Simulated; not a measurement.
# The crystal structure of SF₆

SF₆, monoclinic, space group C2/m (No. 12), with a = 13.942 Å, b = 8.250 Å, c = 4.802 Å and β = 95.7°. Cell and atoms were relaxed with r²SCAN.

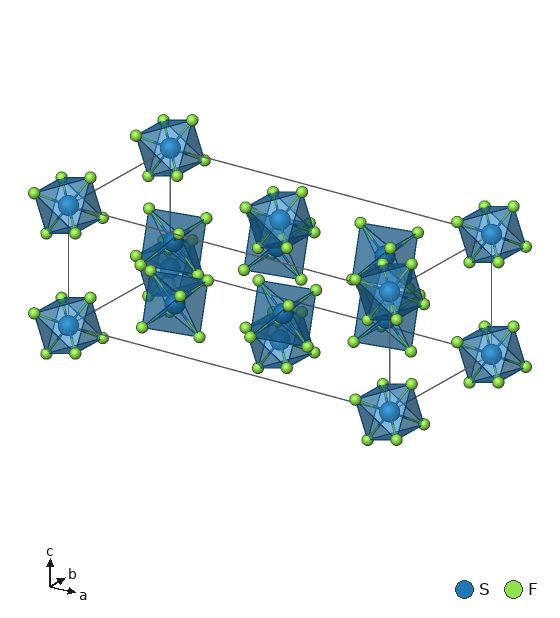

The S atoms sit inside the shaded polyhedra. The frame is the conventional cell. Atoms beyond the cell are drawn where they complete the neighbours of those inside.

Around each S lie six F, at the corners of a regular octahedron, 1.57 Å away. No two SF₆ octahedra have an atom in common. Each F is bound to one S. The bonds drawn end within small groups of atoms, which aren't bound to one another.

The conventional cell holds 6 formula units in 549.5 Å³, which makes a density of 2.65 g/cm³. The structure is taken as given: this run doesn't tell whether it is the form that the compound takes at room conditions.

Cost of the run (cell relaxation, r2SCAN, SF6, 21 atoms, k-mesh 4×4×6, cutoff 500 eV): 1.8 min of wall time on 4 threads of Intel Xeon 6975P-C (Granite Rapids), shared host.
